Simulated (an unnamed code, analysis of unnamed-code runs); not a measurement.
# Al_H (+2) in a 64-atom cell of AlH3 (R-3c), part 2 of 2

Aim: the structure, spin and electronic states of Al_H in AlH3 (R-3c) with charge +2. The model is a cell of 64 host atoms with 1 H taken out and 1 Al put in.

unnamed code; plane-wave PAW DFT, r2SCAN; relaxation and single points of a defect supercell at fixed charge in a uniform background.

So far: The structure; Geometry, r2SCAN.

**3. Single point**

Level of this step: plane-wave PAW DFT, r2SCAN; single point of a charged defect supercell on the structure relaxed with r2SCAN; PAW set soft_1 (unnamed code).

Defect states can disperse in a cell of this size, so the energy is taken again at a 2×2×2 shifted mesh, on the relaxed structure. This run also reports how far each state near the gap is spread.

The sampling is now a 2×2×2 shifted mesh.

File qp2.point/input.yaml:

```yaml
crystal:
  checkpoint: "../qp2.relax_smeared.run"
  host: checkpoint
total_charge: 2
basis:
  ecutwfc: 500
  xc_grid: 2
hamiltonian:
  xc: r2scan
  pseudopotentials: { kind: paw, paw: { folder: soft_1 } }
kpoints:
  mp_grid: { grid: [2, 2, 2], shift: [0.5, 0.5, 0.5] }
scf:
  occupations: { method: fermi_dirac, width: 0.01 }
  max_iter: 80
output:
  forces: true
  eigenvalues: true
  charged_corrections:
    epsilon: [5.03, 5.03, 5.22]
    static_epsilon: [11.55, 11.55, 14.49]
    defect_position: [0.375, 0.561265, 0.688735]
  eigenstates: { localisation: true }
  populations: true
  band_densities: [{ bands: [v1, v1] }, { bands: [c1, c1] }]
  write_density: true
  write_potential: true
  volumetric_format: npy
checkpoint:
  read: "../qp2.relax_smeared.run"
  write: "../qp2.point.run"
  compress: false
  write_wavefunctions: false
  write_every: 100000
```

Launch:

```sh
dft run input.yaml --threads 4 --pin off --max-ram 7536MiB --backend cpu --events-out ev --progress --plain --runs-dir out
```

Numbers of over 12 decimals in the logs are rounded to 6 here.

Output:

```text
[...]
crystal.checkpoint: the structure is that of <dir>, a `relax` run, at its step 14: its result, under r2scan at a charge of 2 e; 64 atoms read, 0 with a starting moment; crystal.structure_sha256 for this input is
[...]
Crystal: 64 atoms, lattice volume = 533.133 Å³
Basis set: ecut = 500 eV, 13517 PW (Γ), exchange–correlation on 144×144×144 points (8 copies of the dense FFT grid, shifted against one another)
Bands: 112, of which v1, the nominal top of the filled ones, is band 48 counted from 1 (47 counted from 0)
Symmetry: 1 space group operations
[...]
k-points: 4 of 8 (time reversal used)
[...]
SCF iter   6: F=-9946.378285 eV  HF=-9946.378285 eV  |F-HF|=7.82e-11  |Δ(HF+E_count)|=   3.76e-8  Δρ=9.01e-7  dr2=6.36e-9  dr2_τ=1.21e-10  ethr=9.98e-11  ⟨swp⟩=6.0  Hψ=1748  notcnv=0
SCF 1 converged in 6 iterations: F = -9946.378285 eV  dr2 = 6.36e-9
[...]
SCF converged after 6 iterations
Free energy (F): -9946.378285 eV
[...]
Internal energy: -9946.378285 eV  (E = F + TS)
E sigma→0 (E₀):  -9946.378285 eV
Fermi energy:    3.539392 eV
[...]
--- Forces (eV/Å), atoms counted from 1 ---
  atom   1  Al     0.03325906    -0.01869363     0.00217620
  atom   2  Al    -0.00861475    -0.00340527     0.00198333
  [... 10 atoms left out ...]
  atom  13  H     -0.08087962     0.01606539    -0.01331062
  [... 9 atoms left out ...]
  atom  23  H      0.01410860     0.09143235    -0.09985533
  [... 1 atom left out ...]
  atom  25  Al    -0.04685341     0.04121655     0.02944511
  [... 1 atom left out ...]
  atom  27  H     -0.08293738    -0.04893309    -0.03305709
  atom  28  Al    -0.03494453    -0.01755559    -0.16058880
  atom  29  H     -0.08877037     0.02466455     0.07666548
  [... 1 atom left out ...]
  atom  31  H      0.09066674     0.03797977     0.04568452
  atom  32  H      0.07265438    -0.01350482     0.00322382
  [... 10 atoms left out ...]
  atom  43  H     -0.01667516    -0.07674102     0.01804585
  [... 14 atoms left out ...]
  atom  58  Al    -0.01110537     0.04670037    -0.01904571
  [... 6 atoms left out ...]
  max |Σ_I F_I| component: 1.08e-4 eV/Å
[...]
F Makov-Payne    = n/a  (the rows are of the electrons' constant alone; dft place-levels tells what screens the charge)
[...]
--- Band table (eV) ---
[...]
[... further k-points left out ...]
--- Löwdin populations: 64 sites ---
  site symbol       q [e]
     0     Al      2.1499
     1     Al      2.1614
  [... 10 atoms left out ...]
    12      H      1.1818
  [... 9 atoms left out ...]
    22      H      1.2220
  [... 1 atom left out ...]
    24     Al      2.3101
  [... 1 atom left out ...]
    26      H      1.2349
    27     Al      2.4871
    28      H      1.2302
  [... 1 atom left out ...]
    30      H      1.2271
    31      H      1.2207
  [... 10 atoms left out ...]
    42      H      1.2257
  [... 14 atoms left out ...]
    57     Al      2.2773
  [... 6 atoms left out ...]
  spilling = 0.009654 (of n_electrons = 96.000000)
--- Band densities, each state counted as filled ---
  window                                       electrons  max residual (eV)  cut levels
  bands: [v1, v1]                               2.000000             3.4e-9           0
  bands: [c1, c1]                               2.000000             3.4e-5           0
```

It took 28 s on 4 threads of Arm Neoverse V1, shared host; peak memory 1.9 GiB; 1.8 min of CPU time.

In the SCF lines HF is the Harris–Foulkes energy and dr2 the Hartree energy of the density residual, in eV; the loop may stop once dr2 is under the threshold and the program's other checks hold. Hψ counts applications of the Hamiltonian.

Under r2SCAN at a 2×2×2 shifted mesh the largest force component on this structure is 0.16 eV/Å, so it isn't at rest in these settings.

States next to the filling edge at the first k-point, on the run's own zero (eigenstates.tsv). The participation number counts the atoms that a state is spread over, of 64; bands count from 0.

```tsv
spin	band	energy (eV)	occupation	participation	largest share on	share
both	42	0.615	2.00	37.9	H43	0.06
both	43	0.674	2.00	32.5	H59	0.08
both	44	0.780	2.00	27.6	H36	0.11
both	45	1.051	2.00	28.3	H39	0.08
both	46	1.098	2.00	26.1	H46	0.07
both	47	2.317	2.00	12.5	Al28	0.21
both	48	4.673	0.00	44.7	Al9	0.04
both	49	5.212	0.00	41.9	Al28	0.07
both	50	5.490	0.00	53.8	Al25	0.04
both	51	5.606	0.00	57.2	Al18	0.03
both	52	5.854	0.00	51.7	H15	0.04
```

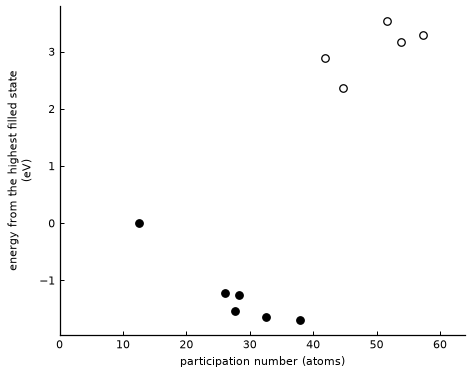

States next to the filling edge at the first k-point: energy against spread. Filled marks are occupied, open marks empty.

Under r2SCAN at the first k-point of a 2×2×2 shifted mesh, the highest filled state is spread over 12 of 64 atoms, and the lowest empty one, 2.36 eV above it, is spread over 45 of 64 atoms.

Löwdin populations of the atoms near the centre, and their excess over far atoms of the same element, which can also hold differences between inequivalent host sites (the log counts sites from 0):

```tsv
atom	distance from the centre (Å)	electrons	excess
Al28	1.54	2.487	0.332
Al25	1.65	2.310	0.155
Al58	1.74	2.277	0.122
H29	2.34	1.230	-0.003
H23	2.37	1.222	-0.011
H13	2.38	1.182	-0.051
H27	2.39	1.235	0.002
H43	2.43	1.226	-0.008
```

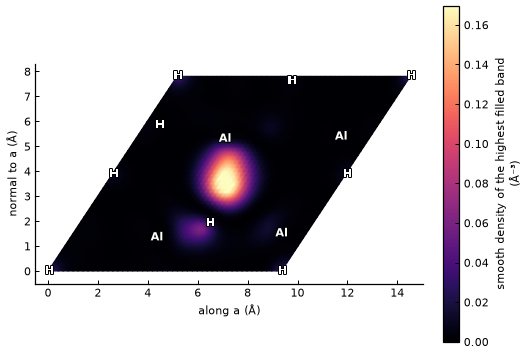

Smooth density of the highest filled band in the ab plane at fractional z = 0.689, through the centre, with atoms of Al and H within 0.45 Å of it.

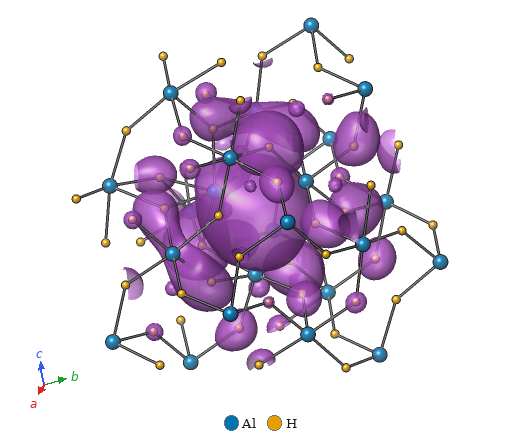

Surface of smooth density of the highest filled band = 0.007 Å⁻³, which holds about 70 % of the integral of its size. Atoms within 5.5 Å of the centre are drawn.

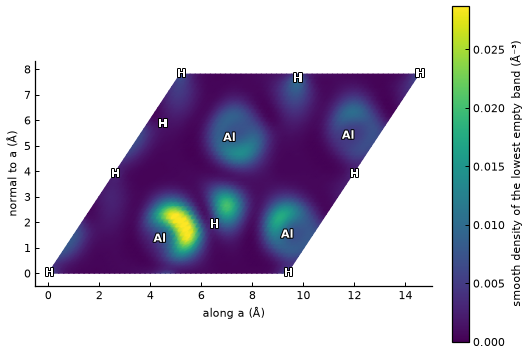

Smooth density of the lowest empty band in the ab plane at fractional z = 0.689, through the centre, with atoms of Al and H within 0.45 Å of it.

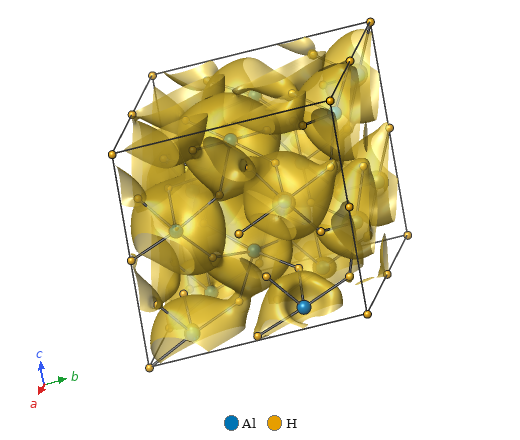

Surface of smooth density of the lowest empty band = 0.0049 Å⁻³, which holds about 70 % of the integral of its size. Bonds to atoms that aren't drawn are left out.

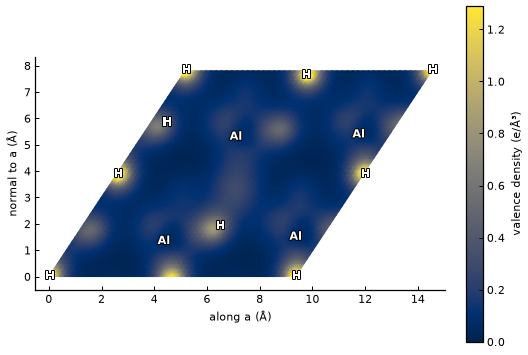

Valence density in the ab plane at fractional z = 0.689, through the centre, with atoms of Al and H within 0.45 Å of it. It is the smooth field of the valence electrons, not physical close to the nuclei.

From the caveats of place-levels on the r2SCAN run of this state at a 2×2×2 shifted mesh, each cut to its opening words:

- charge +2: it parts from the run at its places by a charge that spreads by about 2.3 Å along one vector (1.3 Å or more is wide), by its potential at epsilon [5.03, 5.03, [...]
- charge +2: its alignment with the host at atomic sites is doubtful: the cell is too small to show whether the defect's potential has decayed: take a larger one
- charge +2: its alignment with the host at atomic sites is doubtful: the bonds of the host's hydrogens, which are not read, differ in the charged cell from the host's by [...]
- charge +2: the host's ions (past the first shell or, of a walk that freed a part, those that it held) aren't shown at rest: they stand up to 0.270 Å off their sites, 0.44 [...]
- charge +2: its sublattices stand up to 0.0311 Å off the host's, which by the two runs' forces adds about +0.06 eV to its energy against the host's, and moves the band [...]

**4. Outcome**

```yaml
charge: +2
total_moment: none, the run has no spin polarisation
energy_gained_in_the_first_finished_relaxation_of_this_state_as_set_up: 16.91 eV, from the randomly displaced start
largest_displacement_from_the_ideal_sites: 1.53 Å
neighbours_of_al28: H 1.75, H 1.76, H 1.81, H 1.84, H 1.94, Al 2.58 Å
move_of_al28_off_its_site: 1.53 Å
highest_filled_state_at_the_first_k_point: spread over 12 of 64 atoms
lowest_empty_state_at_the_first_k_point: 2.36 eV above it, spread over 45 of 64 atoms
```

In words: At charge +2 the cell relaxes by 16.91 eV from its start (a figure that depends in part on that start) in its first finished relaxation; after the last one (r2SCAN) atoms stand up to 1.53 Å from the ideal sites; at the first k-point the highest filled state is spread over 12 of 64 atoms and the lowest empty one lies 2.36 eV above it. place-levels (r2SCAN) holds charge +2 at 0 μB, and puts (+2/+1) at 3.08 eV (with band filling) above the valence top, with a gap of 3.05 eV. The energy fell by 16.905 eV from the randomly displaced start; against the sites as typed, Al28 ends farthest off, by 1.53 Å, once the mean shift is taken out. Al28 ends 1.54 Å from where it was put, so the defect's name tells the start alone. Against a neutral run at the same places, place-levels reads the difference in charge as wide (2.25 Å where it is widest against the cell, wide from 1.26 Å); the carrier so read can be that of either run. Limits: the images are only 8.9 Å apart; r2SCAN makes the gap too small and tends to spread out bound carriers; force components of up to 0.16 eV/Å remain in a run at the final settings.

[Logs are printed without paths, hosts, clocks, repeated set-up lines and the standing remarks that a program may print on its own settings, such as how far it seeks lower states.]

[Hosts, paths, dates, database ids (printed as entryN), source tags and the programs' standing remarks are cut or masked in the printed files.]

[A defect's name tells the site on which it was built; relaxed atoms can leave that site.]

[For some hosts the program warned that the k-mesh of the response run may be too coarse for force constants and the static dielectric constant; such warnings are not shown here.]
